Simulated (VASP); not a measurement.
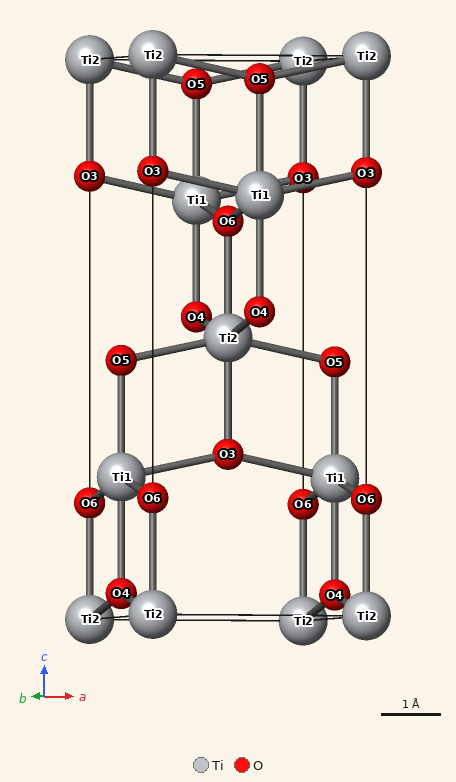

**Figure 1.** The input geometry (ball-and-stick view of the cell 2 times as large as that of the calculation, set on its symmetry axes, seen at an oblique angle; atoms are numbered from 1 in the order of the input). Near neighbours in the crystal (not all of them lie inside the picture): Ti has 6 O at 1.93 to 1.98 Å; O has 3 Ti at 1.93 to 1.98 Å.

## TiO2: dielectric calculation

System: TiO2 (I4₁/amd, 6 atoms in the cell).
Method: Kohn-Sham DFT of a periodic cell, LDA, VASP PAW LDA potentials, recommended, no spin polarisation (VASP 6.6.1).

The structure derives from an entry of the Crystallography Open Database. It belongs to a series of runs on one base structure; here: grid = ENCUT=500 k=3x3x3 EDIFF=1e-08 PREC=Accurate LREAL=False SIGMA=0.01.

### INCAR
```
PREC     = Accurate       # precision mode
ENCUT    = 500            # plane-wave cutoff, eV
EDIFF    = 1E-8           # SCF threshold, eV
ISMEAR   = 0              # smearing method
SIGMA    = 0.01           # smearing width, eV
LREAL    = False          # projectors in reciprocal space
LASPH    = True           # aspherical terms in the spheres
NELM     = 100            # most SCF steps
ALGO     = Normal         # electronic algorithm
ISIF     = 2              # what is computed and relaxed
LWAVE    = False          # write WAVECAR
LCHARG   = False          # write CHGCAR
LEPSILON = True           # dielectric tensor by DFPT
```

### KPOINTS
```
regular mesh
0
Gamma
  3 3 3
```

### POSCAR
```
TiO2
1.0
   -1.8921000000      1.8921000000      4.7573000000
    1.8921000000     -1.8921000000      4.7573000000
    1.8921000000      1.8921000000     -4.7573000000
Ti O
2 4
Direct
    0.7500000000      0.2500000000      0.5000000000
    0.0000000000      0.0000000000      0.0000000000
    0.7919000000      0.7919000000      0.0000000000
    0.5419000000      0.0419000000      0.5000000000
    0.9581000000      0.4581000000      0.5000000000
    0.2081000000      0.2081000000      0.0000000000
```

Hardware: 1 thread of Intel Xeon (Sapphire Rapids), 176 GiB of memory available, shared host.

Command:
```bash
cat potpaw_LDA.64/Ti_sv/POTCAR potpaw_LDA.64/O/POTCAR > POTCAR
mpirun -np 1 vasp_std > vasp.out
```

### OSZICAR
```
N       E                     dE             d eps       ncg     rms          rms(c)
DAV:   1     0.661669788911E+03    0.66167E+03   -0.24527E+04   336   0.192E+03
DAV:   2     0.443997751040E+02   -0.61727E+03   -0.59755E+03   360   0.562E+02
DAV:   3    -0.705133966629E+02   -0.11491E+03   -0.11075E+03   532   0.212E+02
DAV:   4    -0.753707164968E+02   -0.48573E+01   -0.48531E+01   456   0.474E+01
DAV:   5    -0.755843200720E+02   -0.21360E+00   -0.21355E+00   480   0.803E+00    0.316E+01
DAV:   6    -0.595722211190E+02    0.16012E+02   -0.11713E+02   424   0.103E+02    0.119E+01
DAV:   7    -0.589894436387E+02    0.58278E+00   -0.17739E+01   464   0.334E+01    0.795E+00
DAV:   8    -0.589432745110E+02    0.46169E-01   -0.33788E+00   428   0.176E+01    0.333E+00
DAV:   9    -0.588222800835E+02    0.12099E+00   -0.12398E+00   456   0.100E+01    0.101E+00
DAV:  10    -0.588280583810E+02   -0.57783E-02   -0.11145E-01   392   0.240E+00    0.402E-01
[... 236 further cycles ...]
RMM:  15    -0.106211890016E+01   -0.15007E-04    0.11444E-05   661   0.402E-03    0.114E-03
RMM:  16    -0.106211011497E+01    0.87852E-05    0.37390E-05   681   0.214E-03    0.415E-04
RMM:  17    -0.106211272527E+01   -0.26103E-05   -0.52965E-06   731   0.112E-03    0.507E-04
RMM:  18    -0.106211103620E+01    0.16891E-05    0.91361E-07   732   0.837E-04    0.279E-04
RMM:  19    -0.106210966298E+01    0.13732E-05    0.28401E-06   755   0.617E-04    0.115E-04
RMM:  20    -0.106210947327E+01    0.18971E-06    0.15831E-06   754   0.401E-04    0.633E-05
RMM:  21    -0.106210939715E+01    0.76118E-07   -0.39934E-07   641   0.300E-04    0.558E-05
RMM:  22    -0.106210921334E+01    0.18382E-06   -0.34011E-07   651   0.301E-04    0.126E-05
RMM:  23    -0.106210923734E+01   -0.23999E-07   -0.17455E-07   538   0.261E-04    0.149E-05
RMM:  24    -0.106210916424E+01    0.73100E-07   -0.17996E-09   496   0.256E-04    0.851E-06
```

### Parts of OUTCAR
```
PREC = Accurate
   ENCUT = 500
   EDIFF = 1E-8
   ISMEAR = 0
   LREAL = False
   LASPH = True
   NELM = 100
   ISIF = 2
   LEPSILON = True

 Found      6 irreducible k-points:

 Following reciprocal coordinates:
            Coordinates               Weight
  0.000000  0.000000  0.000000      1.000000
  0.333333  0.000000  0.000000      8.000000
  0.333333  0.333333  0.000000      8.000000
 -0.333333  0.333333  0.000000      4.000000
 -0.333333  0.333333  0.333333      4.000000
 -0.333333 -0.333333  0.333333      2.000000
   k-points           NKPTS =      6   k-points in BZ     NKDIM =      6   number of bands    NBANDS=     28
   number of dos      NEDOS =    301   number of ions     NIONS =      6
   total plane-waves  NPLWV =  64000
   dimension x,y,z NGX =    40 NGY =   40 NGZ =   40
   dimension x,y,z NGXF=    80 NGYF=   80 NGZF=   80
   ions per type =               2   4
   NGX,Y,Z   is equivalent  to a cutoff of  12.18, 12.18, 12.18 a.u.
   NGXF,Y,Z  is equivalent  to a cutoff of  24.37, 24.37, 24.37 a.u.
 SYSTEM =  unknown system
   PREC   = accura    normal or accurate (medium, high low for compatibility)
   ISTART =      0    job   : 0-new  1-cont  2-samecut
   ICHARG =      2    charge: 1-file 2-atom 10-const
   ISPIN  =      1    spin polarized calculation?
   LNONCOLLINEAR =      F non collinear calculations
   LSORBIT =      F    spin-orbit coupling
   LASPH  =      T    aspherical Exc in radial PAW
   ENCUT  =  500.0 eV  36.75 Ry    6.06 a.u.   9.95  9.95  9.95*2*pi/ulx,y,z
   NELM   =    100;   NELMIN=  2; NELMDL= -5     # of ELM steps
   EDIFF  = 0.1E-07   stopping-criterion for ELM
   LREAL  =      F    real-space projection
   EDIFFG = 0.1E-06   stopping-criterion for IOM
   NSW    =      0    number of steps for IOM
   IBRION =     -1    ionic relax: 0-MD 1-quasi-New 2-CG
   NFREE  =      0    steps in history (QN), initial steepest desc. (CG)
   ISIF   =      2    stress and relaxation
   ISYM   =      2    0-nonsym 1-usesym 2-fastsym
   POTIM  = 0.5000    time-step for ionic-motion
   TEBEG  =    0.0;   TEEND  =   0.0 temperature during run
   PSTRESS=    0.0 pullay stress
   NELECT =      48.0000    total number of electrons
   NUPDOWN=      -1.0000    fix difference up-down
   EMIN   =  10.00;   EMAX   =-10.00  energy-range for DOS
   EFERMI =   0.00;   METHOD = LEGACY
   ISMEAR =     0;   SIGMA  =   0.01  broadening in eV -4-tet -1-fermi 0-gaus
   EFERMI_NEDOS =   21; number of points for ismear=-14 and -15
   IALGO  =     38    algorithm
   IMIX   =      4    mixing-type and parameters
     AMIX     =   0.40;   BMIX     =  1.00
     AMIX_MAG =   1.60;   BMIX_MAG =  1.00
  volume/ion in A,a.u.               =      11.35        76.62
  Fermi-wavevector in a.u.,A,eV,Ry     =   1.456752  2.752862 28.873289  2.122127
  Thomas-Fermi vector in A             =   2.573634
   LORBIT       =      0    0 simple, 1 ext, 2 COOP (PROOUT), +10 PAW based schemes
   GGA     = CA    functional components
   LHFCALC =     F    Hartree Fock is set to
   AEXX    =    0.0000 exact exchange contribution
   IVDW    =     0    specifies the selected vdW correction
   LEPSILON=     T    determine dielectric tensor
   LRPA    =     F    only Hartree local field effects (RPA)
 non-spin polarized calculation
 Gauss-broadening in eV      SIGMA  =   0.01
  energy-cutoff  :      500.00
  volume of cell :       68.13
 maximum number of plane-waves:      1744
   NGX = 19   NGY = 19   NGZ = 19

--------------------------------------- Ionic step        1  -------------------------------------------

 number of electron      47.9999993 magnetization

 E-fermi :   3.0582     XC(G=0): -11.3435     alpha+bet :-12.5391

 val. band max:        2.9837929503   @ k =  -0.3333   0.3333   0.0000
 cond. band min:       5.0913476910   @ k =   0.0000   0.0000   0.0000
 fundamental gap:      2.1075547407
 Fermi energy:         3.0581639433

 k-point     1 :       0.0000    0.0000    0.0000
  band No.  band energies     occupation
      1     -52.5627      2.00000
      2     -52.4973      2.00000
      3     -29.4423      2.00000
      4     -29.1943      2.00000
      5     -29.1943      2.00000
      6     -29.1186      2.00000
      7     -29.1186      2.00000
      8     -29.0275      2.00000
      9     -14.2748      2.00000
     10     -13.2215      2.00000
     11     -13.0625      2.00000
     12     -12.7181      2.00000
     13      -0.8910      2.00000
     14      -0.7822      2.00000
     15      -0.7822      2.00000
     16      -0.3939      2.00000
     17       0.9678      2.00000
     18       0.9678      2.00000
     19       1.0403      2.00000
     20       2.3146      2.00000
     21       2.3181      2.00000
     22       2.3181      2.00000
     23       2.6123      2.00000
     24       2.6123      2.00000
     25       5.0913      0.00000
     26       5.8614      0.00000
     27       7.0110      0.00000
     28       7.0151      0.00000

 k-point     2 :       0.3333    0.0000    0.0000
  band No.  band energies     occupation
      1     -52.5498      2.00000
      2     -52.5066      2.00000
      3     -29.4198      2.00000
      4     -29.2944      2.00000
      5     -29.2014      2.00000
      6     -29.1508      2.00000
      7     -29.1063      2.00000
      8     -29.0447      2.00000
      9     -13.8331      2.00000
     10     -13.0257      2.00000
     11     -12.8781      2.00000
     12     -12.6185      2.00000
     13      -1.5889      2.00000
     14      -0.8377      2.00000
     15      -0.6942      2.00000
     16      -0.5153      2.00000
     17      -0.0169      2.00000
     18       0.8539      2.00000
     19       1.1686      2.00000
     20       1.2010      2.00000
     21       1.3857      2.00000
     22       2.2051      2.00000
     23       2.2688      2.00000
     24       2.4968      2.00000
     25       6.0996      0.00000
     26       6.4214      0.00000
     27       6.5713      0.00000
     28       6.6422      0.00000

 k-point     3 :       0.3333    0.3333    0.0000
  band No.  band energies     occupation
      1     -52.5346      2.00000
      2     -52.5183      2.00000
      3     -29.3941      2.00000
      4     -29.3546      2.00000
      5     -29.2419      2.00000
      6     -29.2032      2.00000
      7     -29.0834      2.00000
      8     -29.0596      2.00000
      9     -13.2180      2.00000
     10     -12.9126      2.00000
     11     -12.6881      2.00000
     12     -12.5868      2.00000
     13      -1.6475      2.00000
     14      -1.5465      2.00000
     15      -0.6722      2.00000
     16      -0.5466      2.00000
     17      -0.2811      2.00000
     18      -0.0399      2.00000
     19       0.0842      2.00000
     20       0.4252      2.00000
     21       1.3451      2.00000
     22       1.9701      2.00000
     23       2.5758      2.00000
     24       2.9006      2.00000
     25       6.1729      0.00000
     26       6.4285      0.00000
     27       6.5136      0.00000
     28       6.6885      0.00000

 k-point     4 :      -0.3333    0.3333    0.0000
  band No.  band energies     occupation
      1     -52.5427      2.00000
      2     -52.5101      2.00000
      3     -29.4300      2.00000
      4     -29.3312      2.00000
      5     -29.2385      2.00000
      6     -29.2036      2.00000
      7     -29.1013      2.00000
      8     -29.0309      2.00000
      9     -13.3893      2.00000
     10     -12.7970      2.00000
     11     -12.6980      2.00000
     12     -12.5066      2.00000
     13      -1.6948      2.00000
     14      -1.3943      2.00000
     15      -1.1905      2.00000
     16      -0.1800      2.00000
     17      -0.0668      2.00000
     18      -0.0590      2.00000
     19       0.0970      2.00000
     20       0.4368      2.00000
     21       1.0091      2.00000
     22       2.1131      2.00000
     23       2.4939      2.00000
     24       2.9838      2.00000
     25       6.0769      0.00000
     26       6.3594      0.00000
     27       6.5063      0.00000
     28       6.8600      0.00000

 k-point     5 :      -0.3333    0.3333    0.3333
  band No.  band energies     occupation
      1     -52.5364      2.00000
      2     -52.5201      2.00000
      3     -29.3720      2.00000
      4     -29.2917      2.00000
      5     -29.2105      2.00000
      6     -29.1746      2.00000
      7     -29.0971      2.00000
      8     -29.0741      2.00000
      9     -13.6301      2.00000
     10     -13.0674      2.00000
     11     -12.9783      2.00000
     12     -12.7040      2.00000
     13      -1.6756      2.00000
     14      -0.6480      2.00000
     15      -0.6447      2.00000
     16      -0.1842      2.00000
     17       0.0003      2.00000
     18       0.2458      2.00000
     19       0.7699      2.00000
     20       1.3731      2.00000
     21       1.8127      2.00000
     22       2.2391      2.00000
     23       2.3204      2.00000
     24       2.3770      2.00000
     25       6.0146      0.00000
     26       6.4401      0.00000
     27       6.5557      0.00000
     28       6.6165      0.00000

 k-point     6 :      -0.3333   -0.3333    0.3333
  band No.  band energies     occupation
      1     -52.5464      2.00000
      2     -52.5138      2.00000
      3     -29.3414      2.00000
      4     -29.2142      2.00000
      5     -29.2142      2.00000
      6     -29.1341      2.00000
      7     -29.0985      2.00000
      8     -29.0985      2.00000
      9     -13.9659      2.00000
     10     -13.3718      2.00000
     11     -13.1082      2.00000
     12     -12.8737      2.00000
     13      -0.7155      2.00000
     14      -0.7155      2.00000
     15      -0.6511      2.00000
     16      -0.6510      2.00000
     17       0.9828      2.00000
     18       0.9828      2.00000
     19       1.6024      2.00000
     20       1.8268      2.00000
     21       1.9053      2.00000
     22       1.9053      2.00000
     23       2.9163      2.00000
     24       2.9163      2.00000
     25       5.2735      0.00000
     26       5.6579      0.00000
     27       6.8190      0.00000
     28       6.8191      0.00000

  FORCE on cell =-STRESS in cart. coord.  units (eV):
  Direction    XX          YY          ZZ          XY          YZ          ZX
  --------------------------------------------------------------------------------------
  -------------------------------------------------------------------------------------
  Total       -2.8620399     -2.8620399     -1.6845835      0.0000000      0.0000000      0.0000000
  in kB      -67.3096859    -67.3096859    -39.6181718      0.0000000      0.0000000      0.0000000
  external PRESSURE =     -58.0791812 kB  Pullay stress =       0.0000000 kB

 VOLUME and BASIS-vectors are now :
 -----------------------------------------------------------------------------
  energy-cutoff  :      500.00
  volume of cell :       68.13
      direct lattice vectors                 reciprocal lattice vectors
    -1.892100000  1.892100000  4.757300000     0.000000000  0.264256646  0.105101633
     1.892100000 -1.892100000  4.757300000     0.264256646  0.000000000  0.105101633
     1.892100000  1.892100000 -4.757300000     0.264256646  0.264256646  0.000000000

 POSITION                                       TOTAL-FORCE (eV/Angst)
 -----------------------------------------------------------------------------------
      0.00000      1.89210      2.37865         0.000000      0.000000     -0.000000
      0.00000      0.00000      0.00000         0.000000      0.000000     -0.000000
      0.00000      0.00000      7.53461        -0.000000      0.000000      0.007215
      0.00000      1.89210      0.39866         0.000000     -0.000000      0.007215
      0.00000      1.89210      4.35864         0.000000     -0.000000     -0.007215
      0.00000      0.00000      1.97999        -0.000000      0.000000     -0.007215
 -----------------------------------------------------------------------------------
    total drift:                                0.000000      0.000000     -0.000000

  FREE ENERGIE OF THE ION-ELECTRON SYSTEM (eV)
  ---------------------------------------------------
  free  energy   TOTEN  =       -58.8256892174 eV

  energy  without entropy=      -58.8256892174  energy(sigma->0) =      -58.82568922

 HEAD OF MICROSCOPIC STATIC DIELECTRIC TENSOR (INDEPENDENT PARTICLE, excluding Hartree and local field effects)
 ------------------------------------------------------
           7.380900     0.000000     0.000000
           0.000000     7.380900     0.000000
           0.000000     0.000000     6.806768
 ------------------------------------------------------

 Free energy of the ion-electron system (eV)
  ---------------------------------------------------
  ---------------------------------------------------
  free energy    TOTEN  =        -1.19987227 eV

  energy without entropy =       -1.19987227

------------------------ aborting loop because EDIFF is reached ----------------------------------------

--------------------------------------- Ionic step        2  -------------------------------------------

------------------------ aborting loop because EDIFF is reached ----------------------------------------

--------------------------------------- Ionic step        3  -------------------------------------------

 Free energy of the ion-electron system (eV)
  ---------------------------------------------------
  ---------------------------------------------------
  free energy    TOTEN  =        -1.06210916 eV

  energy without entropy =       -1.06210916

------------------------ aborting loop because EDIFF is reached ----------------------------------------

 PIEZOELECTRIC TENSOR FIELD DIRECTION 3  (e Angst)
 -----------------------------------------------------------------------------
    -0.00235  0.00000  0.00000           ( -0.00001  0.00000  0.00000)
     0.00000 -0.00235  0.00000           (  0.00000 -0.00001  0.00000)
     0.00000  0.00000  0.00071           (  0.00000  0.00000 -0.00006)

 PIEZOELECTRIC TENSOR FIELD DIRECTION 3  (C/m^2)
 -----------------------------------------------------------------------------
    -0.00055  0.00000  0.00000
     0.00000 -0.00055  0.00000
     0.00000  0.00000  0.00017

 MACROSCOPIC STATIC DIELECTRIC TENSOR (including local field effects in DFT)
 ------------------------------------------------------
           7.161823     0.000000     0.000000
           0.000000     7.161823    -0.000000
           0.000000     0.000000     6.428405
 ------------------------------------------------------

 PIEZOELECTRIC TENSOR (including local field effects)  for field in x, y, z        (e  Angst)
          XX          YY          ZZ          XY          YZ          ZX
  --------------------------------------------------------------------------------
  x    -0.00000    -0.00000     0.00000     0.00000     0.00000     0.00000
  y     0.00000     0.00000    -0.00000     0.00000     0.00000     0.00000
  z     0.00000     0.00000     0.00000     0.00000     0.00000     0.00000

 PIEZOELECTRIC TENSOR (including local field effects)  for field in x, y, z        (C/m^2)
          XX          YY          ZZ          XY          YZ          ZX
  --------------------------------------------------------------------------------
  x    -0.00000    -0.00000     0.00000     0.00000     0.00000     0.00000
  y     0.00000     0.00000    -0.00000     0.00000     0.00000     0.00000
  z     0.00000     0.00000     0.00000     0.00000     0.00000     0.00000

 BORN EFFECTIVE CHARGES (including local field effects) (in |e|, cummulative output)
 ---------------------------------------------------------------------------------
 ion    1
    1     6.64715    -0.00000     0.00000
    2     0.00000     6.64715     0.00000
    3     0.00000     0.00000     5.77593
 ion    2
    1     6.64715    -0.00000     0.00000
    2     0.00000     6.64715     0.00000
    3     0.00000     0.00000     5.77593
 ion    3
    1    -5.46941     0.00000     0.00000
    2    -0.00000    -1.17775     0.00000
    3    -0.00000     0.00000    -2.88797
 ion    4
    1    -1.17775     0.00000     0.00000
    2     0.00000    -5.46941     0.00000
    3    -0.00000     0.00000    -2.88797
 ion    5
    1    -5.46941    -0.00000     0.00000
    2    -0.00000    -1.17775     0.00000
    3    -0.00000     0.00000    -2.88797
 ion    6
    1    -1.17775     0.00000     0.00000
    2    -0.00000    -5.46941     0.00000
    3    -0.00000     0.00000    -2.88797
```

### CONTCAR
```
TiO2
   1.00000000000000
    -1.8920999999999999    1.8920999999999999    4.7572999999999999
     1.8920999999999999   -1.8920999999999999    4.7572999999999999
     1.8920999999999999    1.8920999999999999   -4.7572999999999999
  Ti              O
     2     4
Direct
     0.7500000000000000    0.2500000000000000    0.5000000000000000
     0.0000000000000000    0.0000000000000000    0.0000000000000000
     0.7918999999999983    0.7918999999999983    0.0000000000000000
     0.5418999999999983    0.0418999999999983    0.5000000000000000
     0.9581000000000017    0.4581000000000017    0.5000000000000000
     0.2081000000000017    0.2081000000000017    0.0000000000000000

  0.00000000E+00  0.00000000E+00  0.00000000E+00
  0.00000000E+00  0.00000000E+00  0.00000000E+00
  0.00000000E+00  0.00000000E+00  0.00000000E+00
  0.00000000E+00  0.00000000E+00  0.00000000E+00
  0.00000000E+00  0.00000000E+00  0.00000000E+00
  0.00000000E+00  0.00000000E+00  0.00000000E+00
```

### Key numbers

```csv
quantity,value
outcome,converged
space group (tolerance 0.01 Å),I4₁/amd (141)
electrons treated,48
Fermi energy of the self-consistent step,3.058 eV
gap on the k-point mesh,2.11 eV
"ε∞ (xx, yy, zz)","7.16, 7.16, 6.43"
wall time,5.3 min
peak memory,0.23 GiB
```

### Remarks

Settings chosen away from the usual ones: grid = ENCUT=500 k=3x3x3 EDIFF=1e-08 PREC=Accurate LREAL=False SIGMA=0.01. The settings depart from the standard set-up of this series, which can bear on the numbers.
